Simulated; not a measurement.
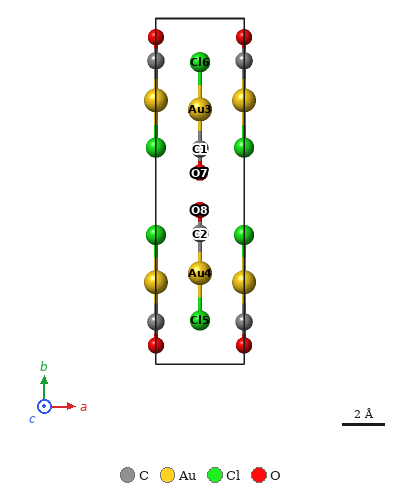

*The starting structure (ball-and-stick view of the cell 2 times as large as that of the calculation, set on its symmetry axes, along the c axis; atoms are numbered from 1 in the order of the input).*

Near neighbours in the crystal (not all of them lie inside the picture): C has 1 Au at 1.90 Å and 1 O at 1.13 Å; Au has 1 C at 1.90 Å and 1 Cl at 2.26 Å; Cl has 1 Au at 2.26 Å; O has 1 C at 1.13 Å.

Geometry relaxation of AuCClO (part 1 of 3)

System: AuCClO (8 atoms in the cell).
Method: DFT r2SCAN, scalar-relativistic, plane waves, PAW, no spin polarisation.

The structure derives from a Materials Project entry. Figures and captions count atoms from 1; the log counts them from 0 in places.

What the program printed
```
basis.fft_grid_basis auto: the FFT boxes are laid along the combinations [[1, 1, 0], [0, 1, 0], [0, 0, 1]] of the cell's own vectors, 4.225, 8.551 and 5.192 Å long. The dense box has 32×64×40 points. Along the cell's own vectors, as sized, it would have 64×64×40, 2.00 times as many. Of the 8 symmetry operations that the crystal satisfies within crystal.symmetry.tolerance (time reversal apart; of a slab, those that keep its plane) the dense box along the cell's own vectors carries 8, and the one as laid loses 4 of those. basis.fft_grid_basis: typed keeps the cell's own vectors: state it where this run's energies or levels are differenced outside the engine with another run's, or held beside a run that keeps those vectors.
Engine: dft, x86_64-unknown-linux-gnu
Pseudopotentials: kind: paw
Pseudopotential: C, paw, valence charge 4, recommended cutoff 500 eV (meta_gga), C.paw
Pseudopotential: Au, paw, valence charge 19, recommended cutoff 500 eV (meta_gga), Au.paw
Pseudopotential: Cl, paw, valence charge 7, recommended cutoff 500 eV (meta_gga), Cl.paw
Pseudopotential: O, paw, valence charge 6, recommended cutoff 500 eV (meta_gga), O.paw
Functional definition: r2SCAN
  parameter k0 = 0.174
  parameter k1 = 0.065
  parameter a1 = 4.9479
  exchange = r2scan_x(k0 = k0, k1 = k1, a1 = a1)
  correlation = r2scan_c
Crystal: 8 atoms, lattice volume = 181.764 Å³
Basis set: ecut = 500 eV, 4631 PW (Γ), FFT grids on a1+a2, a2, a3, exchange–correlation on 128×256×160 points (64 copies of the dense FFT grid, shifted against one another)
Bands: 44, of which v1, the nominal top of the filled ones, is band 36 counted from 1 (35 counted from 0)
Symmetry: 8 space group operations
Space group: Cmcm (ITA 63), of the structure as read, at distance tolerance 5.7e-5 Å
k-points: 52 of 216
Non-local potential: C, projectors of the file, l = 0: 2, l = 1: 2, l = 2: 1
Non-local potential: Au, projectors of the file, l = 0: 3, l = 1: 2, l = 2: 2, l = 3: 1
Non-local potential: Cl, projectors of the file, l = 0: 2, l = 1: 2, l = 2: 2
Non-local potential: O, projectors of the file, l = 0: 2, l = 1: 2, l = 2: 1
PAW form: soft (Blöchl's): semilocal exchange-correlation on the pseudo side does not see the compensation charge
PAW frozen core: C, regenerated for the run's functional (the file was generated under x = pbe(κ = 0.804, μ = 0.2195149727645171), c = pbe(β = 0.06672455060314922))
PAW frozen core: Au, regenerated for the run's functional (the file was generated under x = pbe(κ = 0.804, μ = 0.2195149727645171), c = pbe(β = 0.06672455060314922))
PAW frozen core: Cl, regenerated for the run's functional (the file was generated under x = pbe(κ = 0.804, μ = 0.2195149727645171), c = pbe(β = 0.06672455060314922))
PAW frozen core: O, regenerated for the run's functional (the file was generated under x = pbe(κ = 0.804, μ = 0.2195149727645171), c = pbe(β = 0.06672455060314922))
PAW one-centre angular grid: C, 302 points (default); XC on 239 of its mesh's 2573 points in the sphere
PAW one-centre angular grid: Au, 590 points (default); XC on 160 Gauss nodes
PAW one-centre angular grid: Cl, 302 points (default); XC on 160 Gauss nodes
PAW one-centre angular grid: O, 302 points (default); XC on 160 Gauss nodes
Initial density: superposition of atomic densities (neutral atoms: chi_scale 0, normalization atom), corrected by the library's trained network
Initial wavefunctions: pseudopotential atomic-orbital guess
Functional: x = r2scan, c = r2scan; τ floored in thin density (d = 2e-4 eV/Å³)
SCF iter   1: F=—  HF=-30133.666632 eV  |F-HF|=—  |Δ(HF+E_count)|=         —  Δρ=1.09e-2  dr2=2.17e-1  dr2_τ=7.52e-1  ethr=1.77e-3  ⟨swp⟩=7.5  Hψ=10077  notcnv=0
preconditioner: auto → Resta (q_TF=auto, 2.338 Å⁻¹)  ε∞=4.7  [insulator: Δε(μ)=3.107 eV  Ē_g=10.262 eV  σ=0.020 eV  W_gap=1.00  n_scr=40 (ndim 8)  ℏωp=19.9 eV  f_vac=0.188  D(μ)=0.00/eV (n_scr^D=0)  ε∞_Penn≈4.7]
SCF iter   2: F=—  HF=-30133.671267 eV  |F-HF|=—  |Δ(HF+E_count)|=   4.63e-3  Δρ=4.00e-3  dr2=1.26e-2  dr2_τ=8.65e-3  ethr=3.01e-4  ⟨swp⟩=2.2  Hψ=4264  notcnv=0  defer=115
SCF iter   3: F=—  HF=-30133.671787 eV  |F-HF|=—  |Δ(HF+E_count)|=   5.20e-4  Δρ=2.12e-3  dr2=4.23e-3  dr2_τ=3.79e-4  ethr=1.75e-5  ⟨swp⟩=2.5  Hψ=3199  notcnv=0  defer=115
SCF iter   4: F=—  HF=-30133.672021 eV  |F-HF|=—  |Δ(HF+E_count)|=   2.34e-4  Δρ=5.52e-4  dr2=5.32e-4  dr2_τ=7.41e-5  ethr=5.88e-6  ⟨swp⟩=2.1  Hψ=3872  notcnv=0  defer=115
SCF iter   5: F=—  HF=-30133.672016 eV  |F-HF|=—  |Δ(HF+E_count)|=   5.35e-6  Δρ=2.41e-4  dr2=1.26e-4  dr2_τ=1.18e-5  ethr=7.39e-7  ⟨swp⟩=2.0  Hψ=2965  notcnv=0  defer=115
SCF iter   6: F=—  HF=-30133.672036 eV  |F-HF|=—  |Δ(HF+E_count)|=   2.00e-5  Δρ=7.54e-5  dr2=1.95e-5  dr2_τ=6.19e-7  ethr=1.75e-7  ⟨swp⟩=2.1  Hψ=2962  notcnv=0  defer=115
SCF iter   7: F=—  HF=-30133.672161 eV  |F-HF|=—  |Δ(HF+E_count)|=   1.25e-4  Δρ=2.00e-5  dr2=1.56e-6  dr2_τ=5.88e-8  ethr=2.71e-8  ⟨swp⟩=2.8  Hψ=3509  notcnv=0  defer=115
SCF iter   8: F=-30133.672162 eV  HF=-30133.672162 eV  |F-HF|=7.27e-8  |Δ(HF+E_count)|=   1.03e-6  Δρ=4.63e-6  dr2=7.32e-8  dr2_τ=5.72e-9  ethr=1.39e-10  ⟨swp⟩=10.5  Hψ=12113  notcnv=0
SCF 1 converged in 8 iterations: F = -30133.672162 eV  dr2 = 7.32e-8
  greatest PAW one-centre occupation: 1.003 electrons in one spin orbital (limit 2), on the Au atom at site 3 (counted from 0), in its partial waves of l = 0
relax step   1: F+E_penalty+E_count = -30133.67216177 eV  Δ(F+E_penalty+E_count) = +0.000e0 eV  max|allowed force component| = 2.928e-2 eV/Å  Δτ_max = 0.0000 Å  P = +0.064 GPa  Ω = 181.764 Å³  (8 SCF iters, dr2 threshold 1.00e-7 eV, accepted)
Crystal: 8 atoms, lattice volume = 181.839 Å³
Basis set: ecut = 500 eV, 4623 PW (Γ), FFT grids on a1+a2, a2, a3, exchange–correlation on 128×256×160 points (64 copies of the dense FFT grid, shifted against one another)
Initial density: handed on by an earlier stage of this run
Initial wavefunctions: those handed on with the density
iter 1 solved again at ethr=5.78e-6 eV; its pass at ethr=3.10e-3 eV (dr2=4.16e-3 eV) is discarded
SCF iter   1: F=—  HF=-30133.653436 eV  |F-HF|=—  |Δ(HF+E_count)|=         —  Δρ=2.62e-3  dr2=3.75e-3  dr2_τ=5.40e-2  ethr=5.78e-6  ⟨swp⟩=2.6  Hψ=10240  notcnv=0
preconditioner: auto → Resta (q_TF=auto, 2.338 Å⁻¹)  ε∞=4.8  [insulator: Δε(μ)=2.911 eV  Ē_g=10.195 eV  σ=0.020 eV  W_gap=1.00  n_scr=40 (ndim 8)  ℏωp=19.9 eV  f_vac=0.190  D(μ)=0.00/eV (n_scr^D=0)  ε∞_Penn≈4.8]
SCF iter   2: F=—  HF=-30133.671687 eV  |F-HF|=—  |Δ(HF+E_count)|=   1.83e-2  Δρ=1.48e-3  dr2=1.17e-3  dr2_τ=1.41e-4  ethr=5.21e-6  ⟨swp⟩=2.2  Hψ=4483  notcnv=0
SCF iter   3: F=—  HF=-30133.671934 eV  |F-HF|=—  |Δ(HF+E_count)|=   2.47e-4  Δρ=5.28e-4  dr2=1.86e-4  dr2_τ=3.17e-5  ethr=1.63e-6  ⟨swp⟩=3.0  Hψ=4264  notcnv=0
SCF iter   4: F=—  HF=-30133.671986 eV  |F-HF|=—  |Δ(HF+E_count)|=   5.21e-5  Δρ=1.36e-4  dr2=3.14e-5  dr2_τ=5.52e-6  ethr=2.58e-7  ⟨swp⟩=2.0  Hψ=3296  notcnv=0
SCF iter   5: F=—  HF=-30133.672105 eV  |F-HF|=—  |Δ(HF+E_count)|=   1.19e-4  Δρ=4.13e-5  dr2=2.49e-6  dr2_τ=3.81e-7  ethr=4.37e-8  ⟨swp⟩=2.0  Hψ=3205  notcnv=0
SCF iter   6: F=—  HF=-30133.672105 eV  |F-HF|=—  |Δ(HF+E_count)|=   4.07e-7  Δρ=1.52e-5  dr2=7.17e-7  dr2_τ=5.37e-8  ethr=3.45e-9  ⟨swp⟩=2.1  Hψ=3501  notcnv=0
SCF iter   7: F=-30133.672106 eV  HF=-30133.672106 eV  |F-HF|=2.66e-8  |Δ(HF+E_count)|=   2.05e-7  Δρ=5.23e-6  dr2=8.79e-8  dr2_τ=5.43e-9  ethr=1.33e-10  ⟨swp⟩=3.7  Hψ=9784  notcnv=0
SCF 2 converged in 7 iterations: F = -30133.672106 eV  dr2 = 8.79e-8
relax step   2: F+E_penalty+E_count = -30133.67210570 eV  Δ(F+E_penalty+E_count) = +5.607e-5 eV  max|allowed force component| = 2.413e-2 eV/Å  Δτ_max = 0.0119 Å  P = -0.005 GPa  Ω = 181.839 Å³  energy of the carried Pulay correction = -1.831e-5 eV  (7 SCF iters, dr2 threshold 9.60e-8 eV, rejected (line search))
Crystal: 8 atoms, lattice volume = 181.894 Å³
iter 1 solved again at ethr=2.66e-6 eV; its pass at ethr=3.10e-3 eV (dr2=1.92e-3 eV) is discarded
SCF iter   1: F=—  HF=-30133.662514 eV  |F-HF|=—  |Δ(HF+E_count)|=         —  Δρ=1.75e-3  dr2=1.69e-3  dr2_τ=2.87e-2  ethr=2.66e-6  ⟨swp⟩=2.3  Hψ=10214  notcnv=0
preconditioner: auto → Resta (q_TF=auto, 2.338 Å⁻¹)  ε∞=4.8  [insulator: Δε(μ)=2.937 eV  Ē_g=10.197 eV  σ=0.020 eV  W_gap=1.00  n_scr=40 (ndim 8)  ℏωp=19.9 eV  f_vac=0.189  D(μ)=0.00/eV (n_scr^D=0)  ε∞_Penn≈4.8]
SCF iter   2: F=—  HF=-30133.671993 eV  |F-HF|=—  |Δ(HF+E_count)|=   9.48e-3  Δρ=1.03e-3  dr2=6.12e-4  dr2_τ=6.97e-5  ethr=2.34e-6  ⟨swp⟩=2.1  Hψ=4477  notcnv=0
SCF iter   3: F=—  HF=-30133.672112 eV  |F-HF|=—  |Δ(HF+E_count)|=   1.19e-4  Δρ=4.14e-4  dr2=1.02e-4  dr2_τ=1.37e-5  ethr=8.49e-7  ⟨swp⟩=2.0  Hψ=4156  notcnv=0
SCF iter   4: F=—  HF=-30133.672152 eV  |F-HF|=—  |Δ(HF+E_count)|=   4.08e-5  Δρ=1.08e-4  dr2=1.90e-5  dr2_τ=3.31e-6  ethr=1.41e-7  ⟨swp⟩=2.0  Hψ=3349  notcnv=0
SCF iter   5: F=—  HF=-30133.672152 eV  |F-HF|=—  |Δ(HF+E_count)|=   6.52e-7  Δρ=2.88e-5  dr2=1.13e-6  dr2_τ=2.04e-7  ethr=2.64e-8  ⟨swp⟩=2.0  Hψ=3063  notcnv=0
SCF iter   6: F=—  HF=-30133.672268 eV  |F-HF|=—  |Δ(HF+E_count)|=   1.17e-4  Δρ=9.88e-6  dr2=2.53e-7  dr2_τ=2.25e-8  ethr=1.57e-9  ⟨swp⟩=2.0  Hψ=3653  notcnv=0
SCF iter   7: F=—  HF=-30133.672268 eV  |F-HF|=—  |Δ(HF+E_count)|=   8.64e-8  Δρ=3.54e-6  dr2=3.73e-8  dr2_τ=2.13e-9  ethr=3.51e-10  ⟨swp⟩=2.2  Hψ=3327  notcnv=0
SCF iter   8: F=—  HF=-30133.672268 eV  |F-HF|=—  |Δ(HF+E_count)|=   2.15e-8  Δρ=9.38e-7  dr2=3.20e-9  dr2_τ=2.58e-10  ethr=5.18e-11  ⟨swp⟩=2.0  Hψ=3640  notcnv=0
SCF iter   9: F=—  HF=-30133.672268 eV  |F-HF|=—  |Δ(HF+E_count)|=   2.06e-9  Δρ=3.54e-7  dr2=3.49e-10  dr2_τ=1.49e-11  ethr=4.45e-12  ⟨swp⟩=2.1  Hψ=3392  notcnv=0
SCF iter  10: F=-30133.672268 eV  HF=-30133.672268 eV  |F-HF|=1.09e-11  |Δ(HF+E_count)|=  2.55e-10  Δρ=8.34e-8  dr2=1.92e-11  dr2_τ=1.11e-12  ethr=1.00e-12  ⟨swp⟩=5.1  Hψ=8936  notcnv=0
the search or the solves at the SCF's close seem to have found levels that the self-consistency loop had missed (the run counts 1). By its estimate they hold under 1e-12 electrons; where the run keeps them, the occupations were computed again with them
SCF 3 converged in 10 iterations: F = -30133.672268 eV  dr2 = 1.92e-11
relax step   3: F+E_penalty+E_count = -30133.67226846 eV  Δ(F+E_penalty+E_count) = -1.067e-4 eV  max|allowed force component| = 9.647e-3 eV/Å  Δτ_max = 0.0047 Å  P = -0.014 GPa  Ω = 181.894 Å³  energy of the carried Pulay correction = -3.170e-5 eV  (10 SCF iters, accepted)
Crystal: 8 atoms, lattice volume = 181.897 Å³
iter 1 solved again at ethr=4.22e-7 eV; its pass at ethr=3.10e-3 eV (dr2=3.04e-4 eV) is discarded
SCF iter   1: F=—  HF=-30133.671171 eV  |F-HF|=—  |Δ(HF+E_count)|=         —  Δρ=7.25e-4  dr2=2.43e-4  dr2_τ=2.29e-3  ethr=4.22e-7  ⟨swp⟩=3.0  Hψ=11811  notcnv=0
preconditioner: auto → Resta (q_TF=auto, 2.338 Å⁻¹)  ε∞=4.8  [insulator: Δε(μ)=2.933 eV  Ē_g=10.194 eV  σ=0.020 eV  W_gap=1.00  n_scr=40 (ndim 8)  ℏωp=19.9 eV  f_vac=0.190  D(μ)=0.00/eV (n_scr^D=0)  ε∞_Penn≈4.8]
SCF iter   2: F=—  HF=-30133.672188 eV  |F-HF|=—  |Δ(HF+E_count)|=   1.02e-3  Δρ=3.94e-4  dr2=6.76e-5  dr2_τ=8.42e-6  ethr=3.37e-7  ⟨swp⟩=2.0  Hψ=4157  notcnv=0
SCF iter   3: F=—  HF=-30133.672207 eV  |F-HF|=—  |Δ(HF+E_count)|=   1.87e-5  Δρ=1.19e-4  dr2=1.79e-5  dr2_τ=3.41e-6  ethr=9.39e-8  ⟨swp⟩=2.1  Hψ=2823  notcnv=0
SCF iter   4: F=—  HF=-30133.672209 eV  |F-HF|=—  |Δ(HF+E_count)|=   2.09e-6  Δρ=2.30e-5  dr2=1.09e-6  dr2_τ=1.53e-7  ethr=2.49e-8  ⟨swp⟩=2.0  Hψ=3058  notcnv=0
SCF iter   5: F=—  HF=-30133.672335 eV  |F-HF|=—  |Δ(HF+E_count)|=   1.26e-4  Δρ=1.02e-5  dr2=2.61e-7  dr2_τ=6.80e-9  ethr=1.51e-9  ⟨swp⟩=2.5  Hψ=3558  notcnv=0
SCF iter   6: F=—  HF=-30133.672335 eV  |F-HF|=—  |Δ(HF+E_count)|=   1.22e-7  Δρ=2.64e-6  dr2=2.27e-8  dr2_τ=1.68e-9  ethr=3.62e-10  ⟨swp⟩=2.1  Hψ=3528  notcnv=0
SCF iter   7: F=-30133.672335 eV  HF=-30133.672335 eV  |F-HF|=1.58e-9  |Δ(HF+E_count)|=   1.21e-8  Δρ=1.44e-6  dr2=4.36e-9  dr2_τ=6.72e-10  ethr=8.08e-12  ⟨swp⟩=5.2  Hψ=9022  notcnv=0
SCF 4 converged in 7 iterations: F = -30133.672335 eV  dr2 = 4.36e-9
relax step   4: F+E_penalty+E_count = -30133.67233534 eV  Δ(F+E_penalty+E_count) = -6.688e-5 eV  max|allowed force component| = 1.671e-2 eV/Å  Δτ_max = 0.0042 Å  P = -0.028 GPa  Ω = 181.897 Å³  energy of the carried Pulay correction = -3.244e-5 eV  (7 SCF iters, dr2 threshold 5.82e-9 eV, accepted)
Crystal: 8 atoms, lattice volume = 181.905 Å³
iter 1 solved again at ethr=7.49e-7 eV; its pass at ethr=3.10e-3 eV (dr2=5.39e-4 eV) is discarded
SCF iter   1: F=—  HF=-30133.667248 eV  |F-HF|=—  |Δ(HF+E_count)|=         —  Δρ=1.10e-3  dr2=5.43e-4  dr2_τ=6.66e-3  ethr=7.49e-7  ⟨swp⟩=2.3  Hψ=12211  notcnv=0
preconditioner: auto → Resta (q_TF=auto, 2.338 Å⁻¹)  ε∞=4.8  [insulator: Δε(μ)=2.932 eV  Ē_g=10.192 eV  σ=0.020 eV  W_gap=1.00  n_scr=40 (ndim 8)  ℏωp=19.9 eV  f_vac=0.191  D(μ)=0.00/eV (n_scr^D=0)  ε∞_Penn≈4.8]
SCF iter   2: F=—  HF=-30133.672259 eV  |F-HF|=—  |Δ(HF+E_count)|=   5.01e-3  Δρ=5.95e-4  dr2=1.65e-4  dr2_τ=1.91e-5  ethr=7.49e-7  ⟨swp⟩=2.3  Hψ=4386  notcnv=0
SCF iter   3: F=—  HF=-30133.672314 eV  |F-HF|=—  |Δ(HF+E_count)|=   5.46e-5  Δρ=1.59e-4  dr2=3.17e-5  dr2_τ=6.72e-6  ethr=2.30e-7  ⟨swp⟩=2.9  Hψ=3964  notcnv=0
SCF iter   4: F=—  HF=-30133.672314 eV  |F-HF|=—  |Δ(HF+E_count)|=   2.83e-7  Δρ=4.23e-5  dr2=4.07e-6  dr2_τ=2.92e-7  ethr=4.40e-8  ⟨swp⟩=2.0  Hψ=2912  notcnv=0
SCF iter   5: F=—  HF=-30133.672443 eV  |F-HF|=—  |Δ(HF+E_count)|=   1.29e-4  Δρ=2.39e-5  dr2=1.21e-6  dr2_τ=9.59e-8  ethr=5.65e-9  ⟨swp⟩=2.0  Hψ=3662  notcnv=0
SCF iter   6: F=—  HF=-30133.672443 eV  |F-HF|=—  |Δ(HF+E_count)|=   4.95e-7  Δρ=1.32e-5  dr2=5.31e-7  dr2_τ=5.02e-8  ethr=1.68e-9  ⟨swp⟩=2.1  Hψ=3706  notcnv=0
SCF iter   7: F=—  HF=-30133.672443 eV  |F-HF|=—  |Δ(HF+E_count)|=   7.35e-8  Δρ=3.09e-6  dr2=2.61e-8  dr2_τ=1.70e-9  ethr=7.37e-10  ⟨swp⟩=2.7  Hψ=4062  notcnv=0
SCF iter   8: F=-30133.672443 eV  HF=-30133.672443 eV  |F-HF|=1.53e-9  |Δ(HF+E_count)|=   1.96e-8  Δρ=1.48e-6  dr2=2.73e-9  dr2_τ=2.59e-10  ethr=2.42e-11  ⟨swp⟩=4.7  Hψ=7701  notcnv=0
SCF 5 converged in 8 iterations: F = -30133.672443 eV  dr2 = 2.73e-9
relax step   5: F+E_penalty+E_count = -30133.67244334 eV  Δ(F+E_penalty+E_count) = -1.080e-4 eV  max|allowed force component| = 1.501e-2 eV/Å  Δτ_max = 0.0066 Å  P = -0.033 GPa  Ω = 181.905 Å³  energy of the carried Pulay correction = -3.437e-5 eV  (8 SCF iters, dr2 threshold 1.75e-8 eV, accepted)
```

Time and hardware: the r2SCAN cell relaxation behind this (8 atoms in its input) took 5 min (wall time) on 4 threads of Intel Xeon at 2.5 GHz (Skylake/Cascade Lake), with a peak memory of 1.2 GiB. The command was `dft run input.yaml --threads 4 --pin off --max-ram 10240MiB --backend cpu --events-out ev --progress --plain --runs-dir out`. The host was shared, so the time is rough. The program was a development build.
